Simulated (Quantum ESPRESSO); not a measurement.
# Phonon dispersion of SnAs

SnAs, cubic, space group Fm3̄m (No. 225), with a = 5.714 Å. Frequencies computed with PBEsol in Quantum ESPRESSO by linear response on a 4 × 4 × 4 mesh of wavevectors (a plane-wave cutoff of 544 eV and 12 × 12 × 12 k-points), at the computed lattice constants.

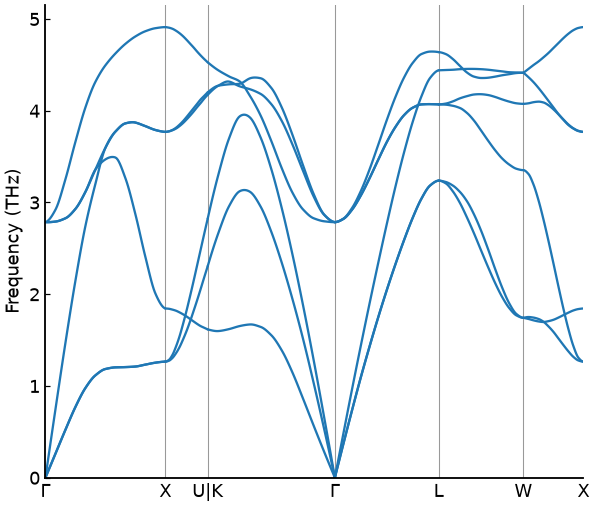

**How many atoms does the primitive cell hold, judging by the number of branches?** Two: there are 6 branches, three for each atom.

**Which of the acoustic branches coincide along a line from Γ?** Along Γ–X, for example, the two lowest branches coincide: they are the transverse acoustic pair, which reaches 1.27 THz at X.

**What is the highest frequency on the path, in THz and in meV?** 4.91 THz, which is 20.3 meV.

**What do the slopes of the acoustic branches at Γ tell?** The slopes of the acoustic branches next to Γ give speeds of sound towards X of 1.8 km/s for the two transverse waves and 5.1 km/s for the longitudinal one.

Measured cost of this study's runs, whether or not they are used above (PBEsol, SnAs, 2 atoms, k-mesh 12×12×12, cutoff 40 Ry, q-mesh 4×4×4), on shared hosts:

| program | run | hardware | wall time |
| --- | --- | --- | --- |
| Quantum ESPRESSO's ph.x | phonons by linear response | 8 MPI ranks of Intel Xeon at 2.70GHz | 47 min |
| Quantum ESPRESSO's matdyn.x | phonon dispersion | 1 thread of Intel Xeon at 2.70GHz | 0.68 s |

Each time is that of one step. Some steps read the files of earlier runs, which need not all be listed here.

[This study's Quantum ESPRESSO runs used version 7.5.]
